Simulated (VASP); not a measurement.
# Bands of CdS along high-symmetry lines

CdS in the cubic space group Fm3̄m; a = 5.506 Å. The plot shows bands computed with PBE0 in VASP (a plane-wave cutoff of 350 eV and 5 × 5 × 5 k-points). Dots are the computed points. Zero is the top of the valence band.

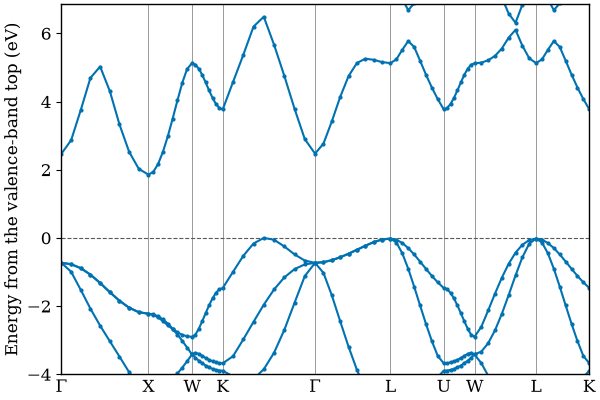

On the lines shown, the highest filled state is between K and Γ (about 44 % of the way from K), the lowest empty one at X. That makes an indirect gap of 1.86 eV. Vertical transitions start at 3.20 eV, at Γ. The run leaves out spin–orbit coupling, which splits some of these bands by up to a few tenths of an eV. This is not the usual form of CdS, which has the space group P6₃mc.

| point | highest filled (eV) | lowest empty (eV) | difference (eV) |
| --- | --- | --- | --- |
| Γ | −0.73 | 2.47 | 3.20 |
| X | −2.22 | 1.86 | 4.08 |
| W | −2.90 | 5.12 | 8.02 |
| K | −1.47 | 3.77 | 5.24 |
| L | −0.02 | 5.13 | 5.15 |
| U | −1.47 | 3.77 | 5.24 |

Run time: 3.1 min on 4 MPI ranks of Intel Xeon 6975P-C (Granite Rapids), shared host (VASP, SCF and bands, PBE0, CdS, 2 atoms, k-mesh 5×5×5, cutoff 350 eV).
